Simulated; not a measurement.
Single-point calculation of BN

System: BN (R3m, 2 atoms in the cell).
Method: DFT LDA, scalar-relativistic, plane waves, PAW, PAW set soft_1, no spin polarisation.

The structure derives from a Materials Project entry. Figures and captions count atoms from 1; the log counts them from 0 in places.

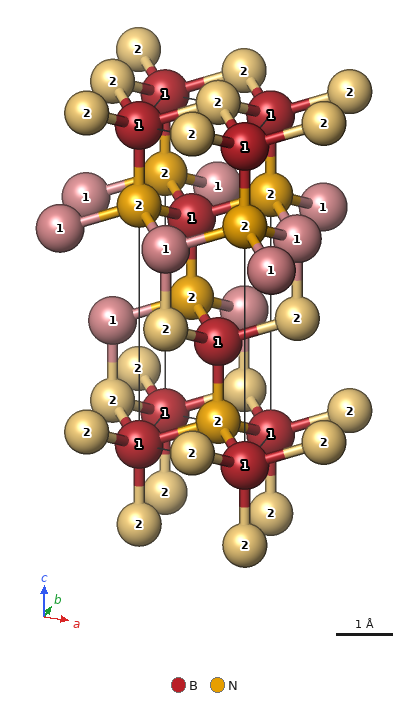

**Figure 1.** The input geometry (ball-and-stick view of the cell 3 times as large as that of the calculation, set on its symmetry axes, seen slightly off an axis; neighbours outside the cell are drawn fainter; atoms are numbered from 1 in the order of the input). Near neighbours in the crystal (not all of them lie inside the picture): B has 4 N at 1.47 to 1.52 Å; N has 4 B at 1.47 to 1.52 Å.

**Input file**
```yaml
crystal:
  lattice:
    - [0.0, 1.7643608054, 1.7643608054]
    - [1.7643608054, 0.0, 1.7643608054]
    - [1.7180169282, 1.7180169282, 0.0463438772]
  atoms:
    - { symbol: B, position: [0.0, 0.0, 0.0] }
    - { symbol: "N", position: [0.75, 0.75, 0.75] }
basis:
  ecutwfc: 520.0
kpoints:
  mp_grid: { grid: [12, 12, 12] }
hamiltonian:
  xc: lda
  pseudopotentials: { kind: paw, paw: { folder: soft_1 } }
scf:
  occupations: { method: gaussian, width: 0.05 }
output:
  forces: true
  stress: true
  eigenvalues: true
  write_density: true
  write_potential: true
  elf: true
  volumetric_format: npy
```

Hardware: 1 thread of Arm Neoverse N1, 98 GiB of memory available, shared host.

Command:
```bash
dft run input.yaml --threads 1 --pin off --max-ram 2048MiB --backend cpu --events-out ev --progress --plain --runs-dir out
```

**Log**
```
Warning: [file] the record states the generating functional pbe (its physics header spells it `PBE`), which answers neither for hamiltonian.xc's functional nor for the lda family's — results may be inconsistent (PPs are generated against a specific XC)
Warning: [file] the record states the generating functional pbe (its physics header spells it `PBE`), which answers neither for hamiltonian.xc's functional nor for the lda family's — results may be inconsistent (PPs are generated against a specific XC)
Engine: dft, aarch64-unknown-linux-gnu
Pseudopotentials: kind: paw
Pseudopotential: B, paw, valence charge 3, recommended cutoff 420 eV (normal), [file]
Pseudopotential: N, paw, valence charge 5, recommended cutoff 420 eV (normal), [file]
Functional definition: SPW92
  exchange = slater_x
  correlation = pw_c
Crystal: 2 atoms, lattice volume = 10.552 Å³
Basis set: ecut = 520 eV, 289 PW (Γ)
Bands: 8, of which v1, the nominal top of the filled ones, is band 4 counted from 1 (3 counted from 0)
Symmetry: 6 space group operations
Space group: R3m (ITA 160), of the structure as read, at distance tolerance 2.2e-5 Å
k-points: 189 of 1728 (time reversal used)
Non-local potential: B, projectors of the file, l = 0: 2, l = 1: 2, l = 2: 1
Non-local potential: N, projectors of the file, l = 0: 2, l = 1: 2, l = 2: 1
PAW form: soft (Blöchl's): semilocal exchange-correlation on the pseudo side does not see the compensation charge
PAW frozen core: B, regenerated for the run's functional, and the local potential with it (the file was generated under x = pbe(κ = 0.804, μ = 0.2195149727645171), c = pbe(β = 0.06672455060314922))
PAW frozen core: N, regenerated for the run's functional, and the local potential with it (the file was generated under x = pbe(κ = 0.804, μ = 0.2195149727645171), c = pbe(β = 0.06672455060314922))
PAW one-centre angular grid: B, 110 points (default); XC on 64 Gauss nodes
PAW one-centre angular grid: N, 110 points (default); XC on 64 Gauss nodes
Initial density: superposition of atomic densities (chi_scale 0.1, normalization cell, long waves kept (reshape's long-wave potential 0.00 eV rms))
Initial wavefunctions: pseudopotential atomic-orbital guess
Functional: x = slater, c = lda
SCF iter   1: F=—  HF=-527.271578 eV  |F-HF|=—  |Δ(HF+E_count)|=         —  Δρ=1.71e-1  dr2=2.37e0  ethr=3.10e-3  ⟨swp⟩=4.3  Hψ=9699  notcnv=0
preconditioner: auto → none  [insulator: Δε(μ)=6.104 eV  Ē_g=21.939 eV  σ=0.050 eV  W_gap=1.00  n_scr=0 (ndim 8)  ℏωp=32.3 eV  f_vac=0.000  D(μ)=0.00/eV (n_scr^D=0)  ε∞_Penn≈3.2]
SCF iter   2: F=—  HF=-526.418604 eV  |F-HF|=—  |Δ(HF+E_count)|=   8.53e-1  Δρ=6.84e-2  dr2=2.71e-1  ethr=3.10e-3  ⟨swp⟩=2.1  Hψ=4504  notcnv=0
SCF iter   3: F=—  HF=-526.337823 eV  |F-HF|=—  |Δ(HF+E_count)|=   8.08e-2  Δρ=2.29e-2  dr2=3.22e-2  ethr=3.10e-3  ⟨swp⟩=3.0  Hψ=2987  notcnv=0
SCF iter   4: F=—  HF=-526.328206 eV  |F-HF|=—  |Δ(HF+E_count)|=   9.62e-3  Δρ=2.91e-3  dr2=2.79e-4  ethr=4.03e-4  ⟨swp⟩=3.1  Hψ=3039  notcnv=0
SCF iter   5: F=—  HF=-526.328206 eV  |F-HF|=—  |Δ(HF+E_count)|=   6.87e-7  Δρ=1.37e-4  dr2=6.76e-7  ethr=3.49e-6  ⟨swp⟩=2.0  Hψ=1966  notcnv=0
SCF iter   6: F=—  HF=-526.328207 eV  |F-HF|=—  |Δ(HF+E_count)|=   1.18e-6  Δρ=1.56e-5  dr2=5.78e-9  ethr=1.25e-9  ⟨swp⟩=8.8  Hψ=10319  notcnv=0
SCF iter   7: F=-526.328207 eV  HF=-526.328207 eV  |F-HF|=2.43e-11  |Δ(HF+E_count)|=  3.63e-10  Δρ=8.10e-7  dr2=4.19e-11  ethr=7.22e-11  ⟨swp⟩=4.9  Hψ=6735  notcnv=0
SCF 1 converged in 7 iterations: F = -526.328207 eV  dr2 = 4.19e-11
  greatest PAW one-centre occupation: 0.794 electrons in one spin orbital (limit 2), on the N atom at site 1 (counted from 0), in its partial waves of l = 0
SCF converged after 7 iterations
Free energy (F): -526.328207 eV
Harris-Foulkes:  -526.328207 eV  (|F-HF|=2.43e-11)
Internal energy: -526.328207 eV  (E = F + TS)
E sigma→0 (E₀):  -526.328207 eV
Fermi energy:    15.073051 eV
--- Per-component energies (eV) ---
  E_band       = 35.133185
  E_kinetic    = 190.175954
  E_local      = -148.790633  (includes V_loc(G=0)·N_el)
  E_nonlocal   = 44.778812
  E_hartree    = 45.787581
  E_xc         = -94.066189
  E_vxc        = -116.842158  (∫ρ·V_xc dr)
  E_paw        = -192.381952  (= ΣΔE_a)
  E_vpaw       = -25.763851  (= ΣTr[D̂ρ^β])
  E_aug_tail   = -0.000046  (compensation charges beyond the density's cutoff)
  E_ewald      = -371.957613
  E_core_change = 0.125878  (= ΣΔE_core)
  E_smearing   = -0.000000  (= −TS)
  E_closure    = -0.000000  (closes the sum)
  Σ components = -526.328207   (vs F -526.328207, Δ=0.00e0)
--- Forces (eV/Å), atoms counted from 1 ---
  atom   1  B     -0.25404626    -0.25404626     0.25404626
  atom   2  N      0.25404914     0.25404914    -0.25404914
  max |Σ_I F_I| component: 2.88e-6 eV/Å
--- Stress (GPa, compression-positive) ---
       40.001070      16.289933     -16.289933
       16.289933      40.001070     -16.289933
      -16.289933     -16.289933      40.001070
  P = ⅓ Tr σ = 40.0011 GPa (400.011 kbar)
--- Band table (eV; the first three rows and the last of 189) ---
  k-point 0: bands = ["-8.6052", "12.7525", "12.7525", "12.9002", "21.6383", "21.6383", "22.4644", "25.5238"]
  k-point 1: bands = ["-8.4094", "12.0370", "12.5067", "12.5067", "22.0008", "22.0008", "22.4685", "26.1570"]
  k-point 2: bands = ["-7.8272", "9.9171", "11.9270", "11.9270", "22.6375", "22.8114", "22.8114", "27.3613"]
  k-point 188: bands = ["-2.5887", "2.8177", "6.4991", "7.7008", "22.8903", "26.1919", "29.0841", "30.0190"]
```

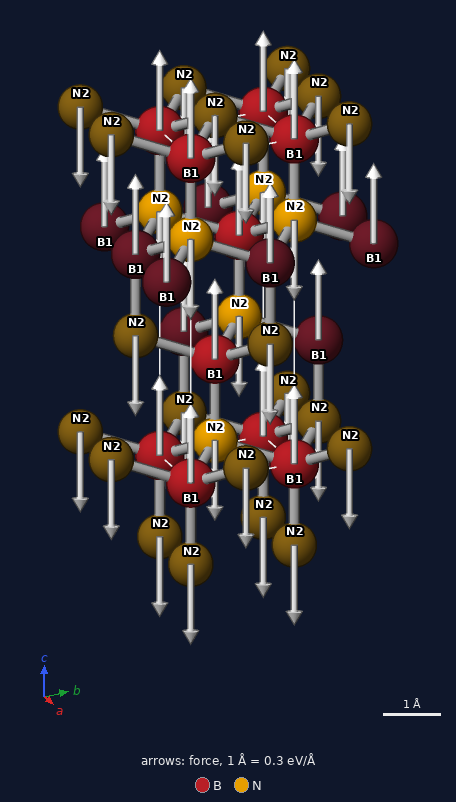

**Figure 2.** Forces on the atoms as white arrows (ball-and-stick view of the cell 3 times as large as that of the calculation, set on its symmetry axes, seen slightly off an axis; neighbours outside the cell are drawn fainter; atoms are numbered from 1 in the order of the input). The largest act on N2 (0.44 eV/Å); B1 (0.44 eV/Å). The geometry is not a stationary point of this energy.

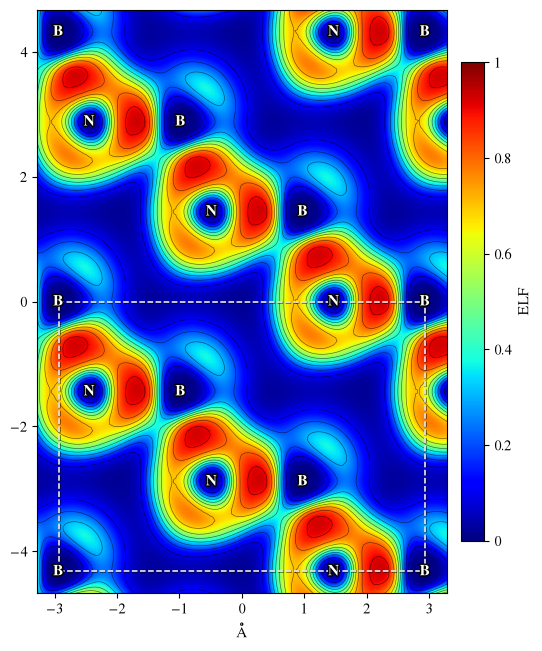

**Figure 3.** ELF on the (110) plane of the conventional cell. B–N (1.52 Å): the ELF peaks at about 0.95 between the atoms, which marks a shared but strongly polarised pair. In a PAW calculation such maps are meaningful between the atoms, not at the nuclei.

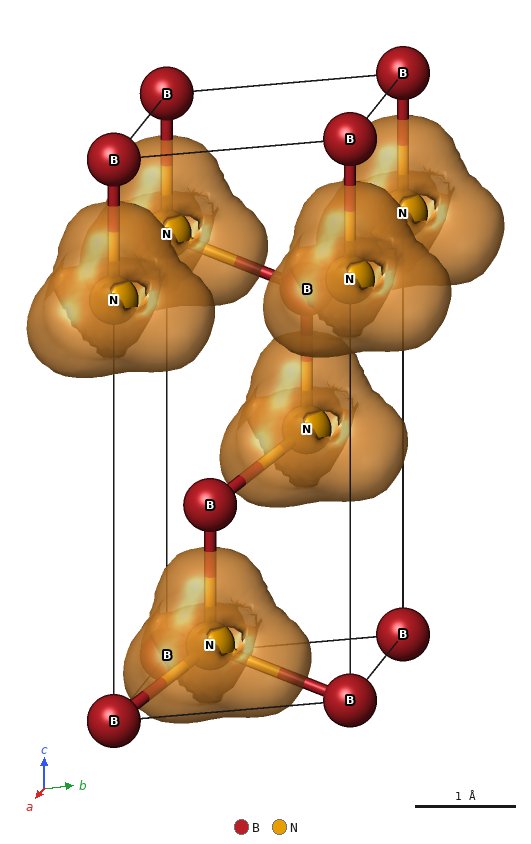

**Figure 4.** Isosurface of the electron localisation function at 0.7 (orange), seen slightly off an axis. Core shells and regions of very low density are left out. Sticks mark near contacts. The outline is the cell set on symmetry axes. B–N (1.52 Å): the ELF peaks at about 0.95 between the atoms, which marks a polar covalent bond.

**Key numbers**

| quantity | value |
| --- | --- |
| outcome | converged |
| space group (tolerance 0.01 Å) | R3m (160) |
| electrons treated | 8 |
| free energy | −526.3282 eV |
| Fermi energy | 15.073 eV |
| gap on the k-point mesh | 4.35 eV |
| pressure | 40.00 GPa |
| largest force (length of the vector) | 0.440 eV/Å |
| wall time | 6.7 s |
| peak memory | 0.28 GiB |

**Remarks**

Warnings of the run: the PAW datasets were made with another functional. The cell is under a pressure of 40 GPa at this level, so it is not at its equilibrium volume.
